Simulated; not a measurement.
Y₃Ni: single-point calculation

System: Y₃Ni (16 atoms in the cell).
Method: DFT PBE, scalar-relativistic, plane waves, PAW, no spin polarisation.

The structure derives from a Materials Project entry. Figures and captions count atoms from 1; the log counts them from 0 in places.

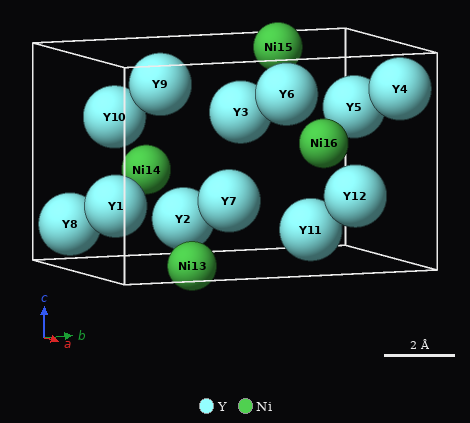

Fig. 1: The structure as given in the input (spheres-only view of the cell of the calculation, seen slightly off an axis; atoms are numbered from 1 in the order of the input).

## Input
```yaml
crystal:
  lattice:
    - [6.87259719, 0.0, 0.0]
    - [0.0, 9.81302953, 0.0]
    - [0.0, 0.0, 6.32817879]
  atoms:
    - { symbol: "Y", position: [0.67042151, 0.06850899, 0.3197775] }
    - { symbol: "Y", position: [0.17042151, 0.43149101, 0.1802225] }
    - { symbol: "Y", position: [0.32957849, 0.56850899, 0.6802225] }
    - { symbol: "Y", position: [0.82957849, 0.93149101, 0.8197775] }
    - { symbol: "Y", position: [0.32957849, 0.93149101, 0.6802225] }
    - { symbol: "Y", position: [0.82957849, 0.56850899, 0.8197775] }
    - { symbol: "Y", position: [0.67042151, 0.43149101, 0.3197775] }
    - { symbol: "Y", position: [0.17042151, 0.06850899, 0.1802225] }
    - { symbol: "Y", position: [0.53853033, 0.25, 0.85334609] }
    - { symbol: "Y", position: [0.03853033, 0.25, 0.64665391] }
    - { symbol: "Y", position: [0.4618197577, 0.7538372853, 0.1414696786] }
    - { symbol: "Y", position: [0.96146967, 0.75, 0.35334609] }
    - { symbol: Ni, position: [0.8841, 0.25, 0.05635821] }
    - { symbol: Ni, position: [0.3841, 0.25, 0.44364179] }
    - { symbol: Ni, position: [0.1159, 0.75, 0.94364179] }
    - { symbol: Ni, position: [0.6159, 0.75, 0.55635821] }
basis:
  ecutwfc: 420
  fft_grid_basis: typed
kpoints:
  mp_grid: { grid: [6, 4, 6] }
hamiltonian:
  xc: pbe
  pseudopotentials: { kind: paw }
scf:
  occupations: { method: gaussian, width: 0.05 }
output:
  forces: true
  stress: true
  eigenvalues: true
  bader: true
  write_density: true
  volumetric_format: npy
```

Machine: 4 threads of Arm Neoverse N1, 98 GiB of memory available, shared host.

Launched with:
```bash
dft run input.yaml --threads 4 --pin off --max-ram 8192MiB --backend cpu --events-out ev --progress --plain --runs-dir out
```

## What the program printed
```
Engine: dft, aarch64-unknown-linux-gnu
Pseudopotentials: kind: paw
Pseudopotential: Y, paw, valence charge 11, recommended cutoff 420 eV (normal), Y.paw
Pseudopotential: Ni, paw, valence charge 18, recommended cutoff 420 eV (normal), Ni.paw
Functional definition: PBE
  parameter kappa = 0.804
  parameter beta = 0.06672455060314922
  exchange = pbe_x(kappa = kappa, mu = beta*pi^2/3)
  correlation = pbe_c(beta = beta)
Crystal: 16 atoms, lattice volume = 426.779 Å³
Basis set: ecut = 420 eV, 8395 PW (Γ), exchange–correlation on 96×144×90 points (8 copies of the dense FFT grid, shifted against one another)
Bands: 123, of which v1, the nominal top of the filled ones, is band 102 counted from 1 (101 counted from 0)
Symmetry: 1 space group operations
Space group: P1 (ITA 1), of the structure as read, at distance tolerance 7.5e-5 Å
k-points: 76 of 144 (time reversal used)
Non-local potential: Y, projectors of the file, l = 0: 3, l = 1: 2, l = 2: 2, l = 3: 1
Non-local potential: Ni, projectors of the file, l = 0: 3, l = 1: 2, l = 2: 3, l = 3: 1
PAW form: soft (Blöchl's): semilocal exchange-correlation on the pseudo side does not see the compensation charge
PAW one-centre angular grid: Y, 590 points (default); XC on 64 Gauss nodes
PAW one-centre angular grid: Ni, 590 points (default); XC on 64 Gauss nodes
Initial density: superposition of atomic densities (neutral atoms: chi_scale 0, normalization atom), corrected by the library's trained network
Initial wavefunctions: pseudopotential atomic-orbital guess
Functional: x = pbe(κ = 0.804, μ = 0.2195149727645171), c = pbe(β = 0.06672455060314922)
SCF iter   1: F=—  HF=-69546.771133 eV  |F-HF|=—  |Δ(HF+E_count)|=         —  Δρ=3.22e-3  dr2=4.97e-2  ethr=1.77e-3  ⟨swp⟩=6.4  Hψ=34671  notcnv=0
preconditioner: auto → Kerker (q_TF=auto, 2.412 Å⁻¹)  [metal: Δε(μ)=0.005 eV  Ē_g=2.880 eV  σ=0.050 eV  W_gap=0.06  n_scr=106 (ndim 8)  ℏωp=15.7 eV  f_vac=0.000  D(μ)=16.59/eV (n_scr^D=124)]
SCF iter   2: F=—  HF=-69546.796593 eV  |F-HF|=—  |Δ(HF+E_count)|=   2.55e-2  Δρ=2.40e-3  dr2=2.86e-2  ethr=2.44e-5  ⟨swp⟩=2.0  Hψ=13631  notcnv=0  defer=1
SCF iter   3: F=—  HF=-69546.795332 eV  |F-HF|=—  |Δ(HF+E_count)|=   1.26e-3  Δρ=1.17e-3  dr2=8.78e-3  ethr=1.40e-5  ⟨swp⟩=1.0  Hψ=8353  notcnv=0  defer=1
SCF iter   4: F=—  HF=-69546.794462 eV  |F-HF|=—  |Δ(HF+E_count)|=   8.69e-4  Δρ=3.51e-4  dr2=4.19e-4  ethr=4.31e-6  ⟨swp⟩=2.0  Hψ=11251  notcnv=0  defer=1
SCF iter   5: F=—  HF=-69546.794464 eV  |F-HF|=—  |Δ(HF+E_count)|=   1.51e-6  Δρ=2.43e-4  dr2=1.93e-4  ethr=2.05e-7  ⟨swp⟩=1.1  Hψ=8360  notcnv=0  defer=1
SCF iter   6: F=—  HF=-69546.794444 eV  |F-HF|=—  |Δ(HF+E_count)|=   2.03e-5  Δρ=5.05e-5  dr2=1.17e-5  ethr=9.46e-8  ⟨swp⟩=2.0  Hψ=10744  notcnv=0  defer=1
SCF iter   7: F=—  HF=-69546.794467 eV  |F-HF|=—  |Δ(HF+E_count)|=   2.33e-5  Δρ=1.70e-5  dr2=2.38e-6  ethr=5.74e-9  ⟨swp⟩=2.0  Hψ=10960  notcnv=0  defer=1
SCF iter   8: F=—  HF=-69546.794467 eV  |F-HF|=—  |Δ(HF+E_count)|=   3.37e-7  Δρ=1.31e-5  dr2=4.93e-7  ethr=1.16e-9  ⟨swp⟩=2.4  Hψ=15546  notcnv=0  defer=1
SCF iter   9: F=-69546.794467 eV  HF=-69546.794467 eV  |F-HF|=4.96e-9  |Δ(HF+E_count)|=   4.65e-8  Δρ=1.37e-6  dr2=1.01e-8  ethr=4.90e-11  ⟨swp⟩=7.3  Hψ=45415  notcnv=0
SCF 1 converged in 9 iterations: F = -69546.794467 eV  dr2 = 1.01e-8
  greatest PAW one-centre occupation: 1.000 electrons in one spin orbital (limit 2), on the Ni atom at site 15 (counted from 0), in its partial waves of l = 1
```

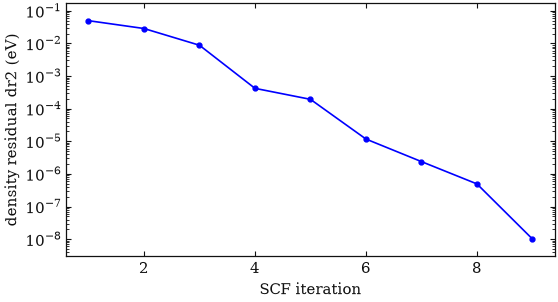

Fig. 2: Convergence of the self-consistent field: density residual dr2 against the SCF iteration. The residual falls at every step.

```
SCF converged after 9 iterations
Free energy (F): -69546.794467 eV
Harris-Foulkes:  -69546.794467 eV  (|F-HF|=4.96e-9)
Internal energy: -69546.773802 eV  (E = F + TS)
E sigma→0 (E₀):  -69546.784134 eV
Entropy (-TS):   -0.020665 eV (-1.292 meV/atom)
Fermi energy:    10.525893 eV
--- Per-component energies (eV) ---
  E_band       = -2987.129021
  E_kinetic    = 4796.300372
  E_local      = -28434.420873  (includes V_loc(G=0)·N_el)
  E_nonlocal   = 3146.520073
  E_hartree    = 11542.644046
  E_xc         = -2416.906663
  E_vxc        = -2822.878170  (∫ρ·V_xc dr)
  E_paw        = -40431.834463  (= ΣΔE_a)
  E_vpaw       = -2757.935061  (= ΣTr[D̂ρ^β])
  E_aug_tail   = 0.002107  (compensation charges beyond the density's cutoff)
  E_ewald      = -17749.078401
  E_smearing   = -0.020665  (= −TS)
  E_closure    = -0.000000  (closes the sum)
  Σ components = -69546.794467   (vs F -69546.794467, Δ=0.00e0)
--- Forces (eV/Å), atoms counted from 1 ---
  atom   1  Y      0.11423808    -0.00580987     0.00189459
  atom   2  Y      0.12087263     0.04355044    -0.00641966
  atom   3  Y     -0.10485032    -0.02313850    -0.00026645
  atom   4  Y     -0.09242783     0.03863686    -0.02550098
  atom   5  Y     -0.11597905     0.04853339    -0.05285992
  atom   6  Y     -0.11240522    -0.02078057    -0.01860319
  atom   7  Y      0.10174166     0.05264382    -0.01808825
  atom   8  Y      0.09597779    -0.00827072     0.00683131
  atom   9  Y     -0.15369521    -0.01075796     0.01324814
  atom  10  Y     -0.15785402     0.00472931    -0.01381636
  atom  11  Y      0.18214467    -0.14432040     0.13121062
  atom  12  Y      0.15605753     0.00614887     0.01128465
  atom  13  Ni     0.09812902     0.00548094     0.00591493
  atom  14  Ni     0.09657969     0.01263644    -0.00039895
  atom  15  Ni    -0.11019700    -0.00305614    -0.00847717
  atom  16  Ni    -0.11833409     0.00377367    -0.02595422
  max |Σ_I F_I| component: 1.66e-6 eV/Å
--- Stress (GPa, compression-positive) ---
        0.204301      -0.004445       0.007232
       -0.004445      -0.811105      -0.002061
        0.007232      -0.002061       0.043039
  P = ⅓ Tr σ = -0.1879 GPa (-1.879 kbar)
--- Band table (eV; the first three rows and the last of 76) ---
  k-point 0: bands = ["-92.5962", "-92.5891", "-92.5877", "-92.5796", "-53.0780", "-53.0667", "-53.0655", "-53.0582", "-52.9666", "-52.9609", "-52.9588", "-52.9469", "-52.9446", "-52.9406", "-52.9396", "-52.9341", "-32.0600", "-32.0269", "-32.0221", "-32.0108", "-32.0089", "-32.0065", "-32.0005", "-31.9995", "-31.9916", "-31.9895", "-31.9848", "-31.9772", "-12.2966", "-12.2789", "-12.2564", "-12.2485", "-12.2044", "-12.2002", "-12.1967", "-12.1868", "-12.1761", "-12.1649", "-12.1446", "-12.1304", "-12.1132", "-12.0948", "-12.0855", "-12.0391", "-12.0344", "-12.0186", "-12.0027", "-11.9894", "-11.9704", "-11.9557", "-11.9405", "-11.9340", "-11.9296", "-11.9167", "-11.9162", "-11.9031", "-11.9028", "-11.8851", "-11.8759", "-11.8472", "-11.8460", "-11.8294", "-11.8271", "-11.8152", "5.1652", "6.6117", "7.4414", "7.7429", "7.8572", "8.1076", "8.1580", "8.1952", "8.2079", "8.2316", "8.2557", "8.3768", "8.4677", "8.4902", "8.5074", "8.5085", "8.5092", "8.5166", "8.5435", "8.5672", "8.6508", "8.6602", "8.6830", "8.6848", "8.6975", "8.7206", "9.0354", "9.0369", "9.1319", "9.7785", "9.9137", "10.0111", "10.0616", "10.1253", "10.1363", "10.1824", "10.3310", "10.4516", "10.6426", "10.6559", "10.7338", "10.7637", "10.8106", "10.9722", "10.9970", "11.1539", "11.3495", "11.3940", "11.5058", "11.5476", "11.5763", "11.8255", "11.9714", "12.0580", "12.3801", "12.4697", "12.5199", "12.6813", "12.7273"]
  k-point 1: bands = ["-92.5962", "-92.5891", "-92.5877", "-92.5796", "-53.0780", "-53.0666", "-53.0655", "-53.0582", "-52.9666", "-52.9609", "-52.9588", "-52.9469", "-52.9446", "-52.9406", "-52.9396", "-52.9341", "-32.0571", "-32.0252", "-32.0213", "-32.0139", "-32.0093", "-32.0076", "-32.0006", "-31.9989", "-31.9927", "-31.9908", "-31.9841", "-31.9769", "-12.2868", "-12.2801", "-12.2624", "-12.2443", "-12.2224", "-12.2205", "-12.2119", "-12.1875", "-12.1576", "-12.1478", "-12.1415", "-12.1329", "-12.1252", "-12.0828", "-12.0674", "-12.0386", "-12.0353", "-12.0083", "-11.9956", "-11.9932", "-11.9689", "-11.9522", "-11.9335", "-11.9295", "-11.9222", "-11.9181", "-11.9101", "-11.9033", "-11.8991", "-11.8938", "-11.8812", "-11.8574", "-11.8496", "-11.8440", "-11.8338", "-11.8196", "5.3048", "6.6827", "7.5177", "7.6225", "7.6514", "8.1010", "8.1085", "8.2111", "8.2168", "8.2734", "8.2751", "8.3365", "8.4503", "8.4516", "8.4980", "8.5282", "8.5392", "8.5584", "8.5800", "8.5912", "8.6554", "8.6655", "8.6762", "8.6815", "8.6863", "8.7620", "9.0052", "9.0616", "9.1205", "9.5202", "9.6751", "9.7055", "10.0287", "10.2347", "10.2560", "10.4009", "10.4106", "10.5047", "10.6159", "10.6549", "10.7401", "10.7474", "10.8367", "11.0271", "11.0966", "11.1137", "11.3695", "11.5180", "11.5343", "11.5853", "11.5870", "11.8007", "12.0030", "12.0771", "12.3091", "12.3176", "12.3802", "12.5495", "12.6753"]
  k-point 2: bands = ["-92.5962", "-92.5891", "-92.5877", "-92.5796", "-53.0780", "-53.0666", "-53.0655", "-53.0582", "-52.9666", "-52.9609", "-52.9588", "-52.9469", "-52.9446", "-52.9406", "-52.9396", "-52.9341", "-32.0489", "-32.0250", "-32.0213", "-32.0173", "-32.0109", "-32.0076", "-32.0012", "-31.9990", "-31.9968", "-31.9910", "-31.9822", "-31.9773", "-12.2833", "-12.2811", "-12.2680", "-12.2469", "-12.2292", "-12.2260", "-12.2189", "-12.1913", "-12.1742", "-12.1723", "-12.1646", "-12.0933", "-12.0776", "-12.0747", "-12.0328", "-12.0286", "-12.0236", "-12.0088", "-11.9856", "-11.9807", "-11.9744", "-11.9505", "-11.9404", "-11.9334", "-11.9155", "-11.9135", "-11.9100", "-11.9065", "-11.9019", "-11.8917", "-11.8814", "-11.8767", "-11.8652", "-11.8591", "-11.8462", "-11.8322", "5.7042", "6.8419", "7.0642", "7.4490", "7.7344", "8.0868", "8.1075", "8.2036", "8.2158", "8.2311", "8.2680", "8.3843", "8.4192", "8.4282", "8.4901", "8.4925", "8.5228", "8.5623", "8.5963", "8.6100", "8.6211", "8.6804", "8.7034", "8.7254", "8.7329", "8.9293", "8.9599", "9.0375", "9.1352", "9.1695", "9.3224", "9.7027", "10.0648", "10.0747", "10.2793", "10.2882", "10.4505", "10.5466", "10.6078", "10.6243", "10.7248", "10.8837", "11.0107", "11.1261", "11.2877", "11.3288", "11.3415", "11.4122", "11.5692", "11.6006", "11.7643", "11.8135", "11.9859", "12.0972", "12.1612", "12.2127", "12.3246", "12.4146", "12.5279"]
  k-point 75: bands = ["-92.5962", "-92.5891", "-92.5877", "-92.5796", "-53.0780", "-53.0666", "-53.0655", "-53.0582", "-52.9666", "-52.9609", "-52.9588", "-52.9469", "-52.9446", "-52.9406", "-52.9396", "-52.9341", "-32.0231", "-32.0217", "-32.0215", "-32.0191", "-32.0163", "-32.0137", "-32.0056", "-32.0047", "-31.9943", "-31.9915", "-31.9840", "-31.9833", "-12.2456", "-12.2453", "-12.2442", "-12.2428", "-12.1718", "-12.1695", "-12.1685", "-12.1675", "-12.1332", "-12.1318", "-12.1293", "-12.1289", "-12.0880", "-12.0847", "-12.0791", "-12.0783", "-12.0052", "-12.0030", "-12.0014", "-12.0002", "-11.9581", "-11.9557", "-11.9540", "-11.9525", "-11.9370", "-11.9357", "-11.9338", "-11.9322", "-11.9157", "-11.9127", "-11.9119", "-11.9098", "-11.8683", "-11.8670", "-11.8588", "-11.8575", "7.0364", "7.0383", "7.0397", "7.0441", "7.8918", "7.8963", "7.8969", "7.8986", "8.2084", "8.2178", "8.2190", "8.2313", "8.4392", "8.4420", "8.4437", "8.4480", "8.5283", "8.5316", "8.5365", "8.5384", "8.6230", "8.6265", "8.6298", "8.6315", "8.7380", "8.7385", "8.7416", "8.7430", "9.3591", "9.3652", "9.3670", "9.3721", "10.1108", "10.1140", "10.1195", "10.1213", "10.5609", "10.5648", "10.5678", "10.5769", "10.9548", "10.9636", "10.9697", "10.9774", "11.3960", "11.4040", "11.4067", "11.4247", "11.7336", "11.7378", "11.7411", "11.7447", "11.9584", "11.9701", "11.9726", "11.9787", "12.4372", "12.4438", "12.4466"]
--- Bader charges: 16 sites ---
  site symbol  charge [e]  shift [e]
     0      Y      0.7301     0.0000
     1      Y      0.7310     0.0000
     2      Y      0.7150     0.0000
     3      Y      0.7309     0.0000
     4      Y      0.7342     0.0000
     5      Y      0.7316     0.0000
     6      Y      0.7519     0.0000
     7      Y      0.7339     0.0000
     8      Y      0.8384     0.0000
     9      Y      0.8346     0.0000
    10      Y      0.8258     0.0000
    11      Y      0.8339     0.0000
    12     Ni     -2.2976     0.0000
    13     Ni     -2.2982     0.0000
    14     Ni     -2.3024     0.0000
    15     Ni     -2.2931     0.0000
  estimated error of the sums over rays = 7.0e-4 e
```

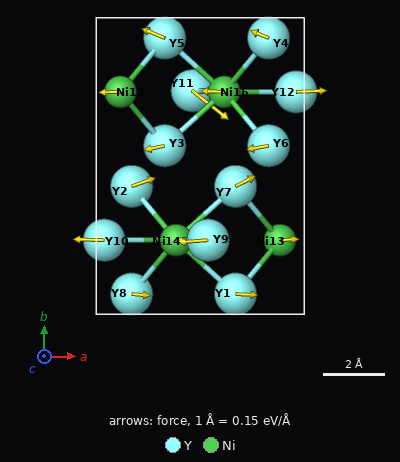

Fig. 3: Forces on the atoms as yellow arrows (ball-and-stick view of the cell of the calculation, along the c axis; atoms are numbered from 1 in the order of the input). The largest act on Y11 (0.27 eV/Å); Y10, Y12 (0.16 eV/Å); Y9 (0.15 eV/Å); Y5 (0.14 eV/Å), among others. The geometry is not a stationary point of this energy.

## Summary

| quantity | value |
| --- | --- |
| outcome | converged |
| space group (tolerance 0.01 Å) | P1 (1) |
| electrons treated | 204 |
| free energy | −69546.7945 eV |
| Fermi energy | 10.526 eV |
| gap on the k-point mesh | none (metallic) |
| pressure | −0.19 GPa |
| largest force (length of the vector) | 0.267 eV/Å |
| wall time | 4.6 min (CPU time 18 min) |
| peak memory | 3 GiB |

## Remarks

The run has no spin polarisation, so a magnetic state may lie lower.
